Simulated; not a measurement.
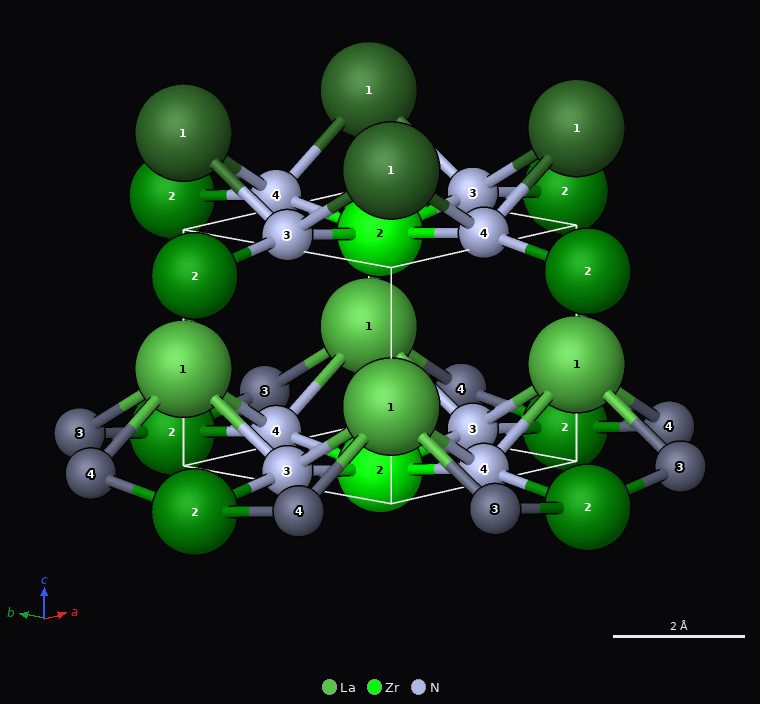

Fig. 1: The input geometry (ball-and-stick view of the cell of the calculation, seen at an oblique angle; neighbours outside the cell are drawn fainter; atoms are numbered from 1 in the order of the input). Near neighbours in the crystal (not all of them lie inside the picture): La has 4 N at 2.51 Å; Zr has 4 N at 2.16 Å; N has 2 La at 2.51 Å and 2 Zr at 2.16 Å.

## Single-point calculation of LaZrN$_{2}$

The run: single-point calculation of LaZrN$_{2}$ (P4mm, 4 atoms in the cell). Method and program: DFT PBE, scalar-relativistic, plane waves, PAW, no spin polarisation.

The structure was made by a generator, so it may or may not be a known phase. Figures and captions count atoms from 1; the log counts them from 0 in places.

The input:
```yaml
crystal:
  lattice:
    - [4.2722660486, 0.0, 0.0]
    - [0.0, 4.2722660486, 0.0]
    - [0.0, 0.0, 3.7019112941]
  atoms:
    - { symbol: La, position: [0.0, 0.0, 0.4113256665] }
    - { symbol: Zr, position: [0.5, 0.5, 0.9746625323] }
    - { symbol: "N", position: [0.0, 0.5, 0.0575616607] }
    - { symbol: "N", position: [0.5, 0.0, 0.0575616607] }
basis:
  ecutwfc: 420
kpoints:
  mp_grid: { grid: [4, 4, 6] }
hamiltonian:
  xc: pbe
scf:
  occupations: { method: gaussian, width: 0.1 }
  lower_state_search: "off"
output:
  forces: true
  stress: true
  eigenvalues: true
```

Machine: 1 thread of Intel Xeon @ 2.70GHz, 189 GiB of memory available, shared host.

Launched with:
```bash
dft run input.yaml --threads 1 --pin off --max-ram 2560MiB --backend cpu --events-out ev --progress --plain --runs-dir out
```

The program's output:
```
Engine: dft, x86_64-unknown-linux-gnu
Pseudopotentials: kind: paw
Pseudopotential: La, paw, valence charge 11, recommended cutoff 420 eV (normal), La.paw
Pseudopotential: Zr, paw, valence charge 12, recommended cutoff 420 eV (normal), Zr.paw
Pseudopotential: N, paw, valence charge 5, recommended cutoff 420 eV (normal), N.paw
Functional definition: PBE
  parameter kappa = 0.804
  parameter beta = 0.06672455060314922
  exchange = pbe_x(kappa = kappa, mu = beta*pi^2/3)
  correlation = pbe_c(beta = beta)
Crystal: 4 atoms, lattice volume = 67.568 Å³
Basis set: ecut = 420 eV, 1317 PW (Γ), exchange–correlation on 60×60×50 points (8 copies of the dense FFT grid, shifted against one another)
Bands: 21, of which v1, the nominal top of the filled ones, is band 17 counted from 1 (16 counted from 0)
Symmetry: 8 space group operations
Space group: P4mm (ITA 99), of the structure as read, at distance tolerance 4.1e-5 Å
k-points: 24 of 96 (time reversal used)
Non-local potential: La, projectors of the file, l = 0: 3, l = 1: 2, l = 2: 2, l = 3: 3
Non-local potential: Zr, projectors of the file, l = 0: 3, l = 1: 2, l = 2: 2, l = 3: 2
Non-local potential: N, projectors of the file, l = 0: 2, l = 1: 2, l = 2: 1
PAW form: soft (Blöchl's): semilocal exchange-correlation on the pseudo side does not see the compensation charge
PAW one-centre angular grid: La, 590 points (default); XC on 64 Gauss nodes
PAW one-centre angular grid: Zr, 590 points (default); XC on 64 Gauss nodes
PAW one-centre angular grid: N, 110 points (default); XC on 64 Gauss nodes
Initial density: superposition of atomic densities (neutral atoms: chi_scale 0, normalization atom), corrected by the library's trained network
Initial wavefunctions: pseudopotential atomic-orbital guess
Functional: x = pbe(κ = 0.804, μ = 0.2195149727645171), c = pbe(β = 0.06672455060314922)
SCF iter   1: F=—  HF=-11207.156634 eV  |F-HF|=—  |Δ(HF+E_count)|=         —  Δρ=6.61e-3  dr2=3.46e-2  ethr=1.77e-3  ⟨swp⟩=4.2  Hψ=2130  notcnv=0
preconditioner: auto → Resta (q_TF=auto, 2.421 Å⁻¹)  ε∞=5.7  [insulator: Δε(μ)=0.329 eV  Ē_g=10.000 eV  σ=0.100 eV  W_gap=0.80  n_scr=18 (ndim 8)  ℏωp=21.7 eV  f_vac=0.000  D(μ)=0.84/eV (n_scr^D=4)  ε∞_Penn≈5.7]
SCF iter   2: F=—  HF=-11207.151296 eV  |F-HF|=—  |Δ(HF+E_count)|=   5.34e-3  Δρ=3.24e-3  dr2=5.21e-3  ethr=1.05e-4  ⟨swp⟩=2.1  Hψ=997  notcnv=0  defer=8
SCF iter   3: F=—  HF=-11207.150884 eV  |F-HF|=—  |Δ(HF+E_count)|=   4.12e-4  Δρ=1.52e-3  dr2=1.48e-3  ethr=1.58e-5  ⟨swp⟩=2.0  Hψ=789  notcnv=0  defer=8
SCF iter   4: F=—  HF=-11207.150872 eV  |F-HF|=—  |Δ(HF+E_count)|=   1.16e-5  Δρ=3.76e-4  dr2=9.82e-5  ethr=4.47e-6  ⟨swp⟩=2.2  Hψ=807  notcnv=0  defer=8
SCF iter   5: F=—  HF=-11207.150976 eV  |F-HF|=—  |Δ(HF+E_count)|=   1.04e-4  Δρ=8.20e-5  dr2=3.65e-6  ethr=2.98e-7  ⟨swp⟩=2.5  Hψ=827  notcnv=0  defer=8
SCF iter   6: F=-11207.150978 eV  HF=-11207.150977 eV  |F-HF|=2.38e-8  |Δ(HF+E_count)|=   1.28e-6  Δρ=1.03e-5  dr2=4.94e-8  ethr=3.03e-10  ⟨swp⟩=6.8  Hψ=2796  notcnv=0
SCF 1 converged in 6 iterations: F = -11207.150978 eV  dr2 = 4.94e-8
  greatest PAW one-centre occupation: 0.996 electrons in one spin orbital (limit 2), on the Zr atom at site 1 (counted from 0), in its partial waves of l = 0
```

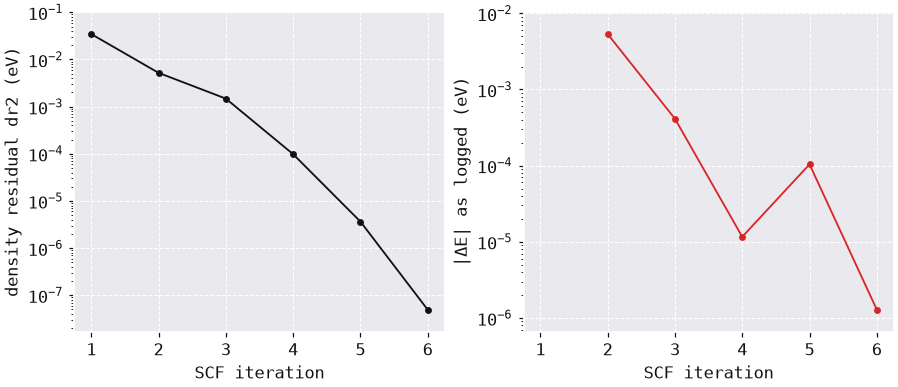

Fig. 2: Convergence of the self-consistent field: density residual dr2 and size of the energy change against the SCF iteration. The residual falls at every step.

```
SCF converged after 6 iterations
Free energy (F): -11207.150978 eV
Harris-Foulkes:  -11207.150977 eV  (|F-HF|=2.38e-8)
Internal energy: -11207.146754 eV  (E = F + TS)
E sigma→0 (E₀):  -11207.148866 eV
Entropy (-TS):   -0.004224 eV (-1.056 meV/atom)
Fermi energy:    12.333198 eV
--- Per-component energies (eV) ---
  E_band       = -88.898899
  E_kinetic    = 786.088028
  E_local      = -1355.433853  (includes V_loc(G=0)·N_el)
  E_nonlocal   = 265.849424
  E_hartree    = 444.567658
  E_xc         = -422.831361
  E_vxc        = -493.376639  (∫ρ·V_xc dr)
  E_paw        = -8624.241180  (= ΣΔE_a)
  E_vpaw       = -181.159563  (= ΣTr[D̂ρ^β])
  E_aug_tail   = 0.000213  (compensation charges beyond the density's cutoff)
  E_ewald      = -2301.145683
  E_smearing   = -0.004224  (= −TS)
  E_closure    = 0.000000  (closes the sum)
  Σ components = -11207.150978   (vs F -11207.150978, Δ=0.00e0)
--- Forces (eV/Å), atoms counted from 1 ---
  atom   1  La    -0.00000000    -0.00000000    -0.00583972
  atom   2  Zr     0.00000000     0.00000000     0.12444558
  atom   3  N      0.00000000     0.00000000    -0.05928488
  atom   4  N     -0.00000000     0.00000000    -0.05928488
  max |Σ_I F_I| component: 3.61e-5 eV/Å
--- Stress (GPa, compression-positive) ---
       -0.016997       0.000000       0.000000
        0.000000      -0.016997       0.000000
        0.000000       0.000000       0.094669
  P = ⅓ Tr σ = 0.0202 GPa (0.202 kbar)
--- Band table (eV; the first three rows and the last of 24) ---
  k-point 0: bands = ["-36.0790", "-19.3707", "-14.2145", "-14.2145", "-14.1671", "-3.1908", "-3.1651", "-3.1651", "-0.9310", "-0.7707", "9.3134", "10.2588", "10.2588", "10.7409", "11.5173", "11.5173", "11.6191", "12.9232", "14.5626", "14.5626", "14.8663"]
  k-point 1: bands = ["-36.0771", "-19.3506", "-14.2107", "-14.2107", "-14.1975", "-3.5647", "-3.1353", "-3.1353", "-0.8871", "-0.4740", "9.1285", "9.9916", "9.9916", "10.2526", "11.3665", "11.3665", "12.1925", "13.0589", "14.5701", "14.5701", "15.1997"]
  k-point 2: bands = ["-36.0733", "-19.3100", "-14.2576", "-14.2029", "-14.2029", "-4.1527", "-3.0746", "-3.0746", "-0.7961", "-0.0230", "8.6912", "9.4676", "9.4676", "9.4769", "11.1791", "11.1791", "13.3715", "13.7660", "14.3681", "14.3681", "15.5182"]
  k-point 23: bands = ["-36.0680", "-19.2449", "-14.2996", "-14.2996", "-14.2853", "-3.7449", "-3.6667", "-3.6667", "0.5072", "0.5072", "8.1093", "8.5787", "9.3702", "9.6914", "9.6914", "11.2574", "12.7383", "15.0899", "15.0899", "15.3226", "15.6137"]
```

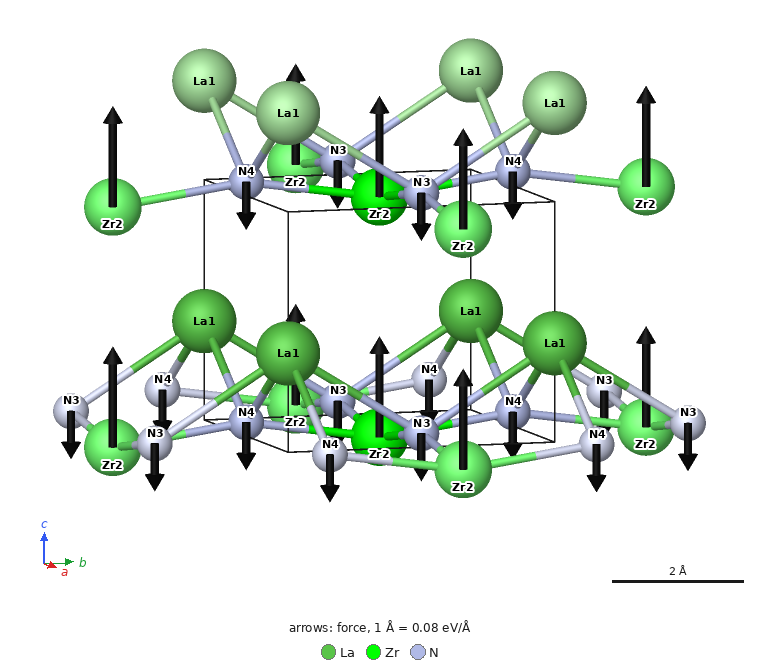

Fig. 3: Forces on the atoms as black arrows (ball-and-stick view of the cell of the calculation, seen slightly off an axis; neighbours outside the cell are drawn fainter; atoms are numbered from 1 in the order of the input); the smallest are left out. The largest act on Zr2 (0.12 eV/Å); N3, N4 (0.06 eV/Å). The geometry is not a stationary point of this energy.

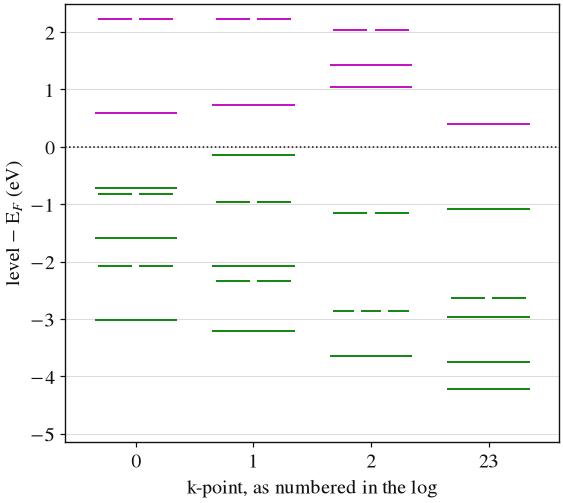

Fig. 4: Kohn–Sham levels near the Fermi level (dotted) at the few k-points that the log prints; levels within 0.02 eV of each other stand side by side. The system is metallic on the full mesh.

Summary:

| quantity | value |
| --- | --- |
| outcome | converged |
| space group (tolerance 0.01 Å) | P4mm (99) |
| electrons treated | 33 |
| free energy | −11207.1510 eV |
| Fermi energy | 12.333 eV |
| gap on the k-point mesh | none (metallic) |
| pressure | 0.02 GPa |
| largest force (length of the vector) | 0.124 eV/Å |
| wall time | 3.6 s |
| peak memory | 0.4 GiB |

Notes:

The cell holds an odd number of electrons but the run has no spin polarisation, so it comes out as a metal.
